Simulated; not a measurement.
# Br vacancy in Li₆MgBr₈: how the atoms around it move

A Br vacancy in Li₆MgBr₈, a crystal with space group Fm3̄m: charge state +1, in a supercell of 59 atoms. The atoms were relaxed with PBEsol.

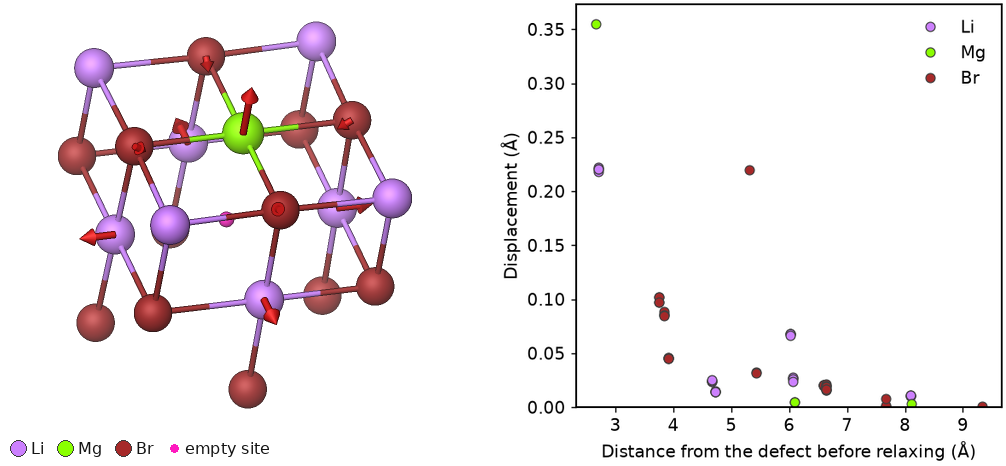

Left: the surroundings of the defect before relaxing, with arrows 4 times as long as the displacements. Right: how far each atom moves.

The nearest neighbours of the empty site are one Mg and four Li. Their distance from it grows from 2.70 to 2.95 Å on average. The largest displacement is 0.36 Å; beyond 5.4 Å, half the shortest distance between a defect and its periodic image, no atom moves by more than 0.07 Å.

Run time: 54 s on 4 threads of Arm Neoverse V1, shared host (relaxation of atoms, PBEsol, Li24Mg4Br31, 59 atoms, charge +1, k-mesh 1×1×1, cutoff 420 eV).
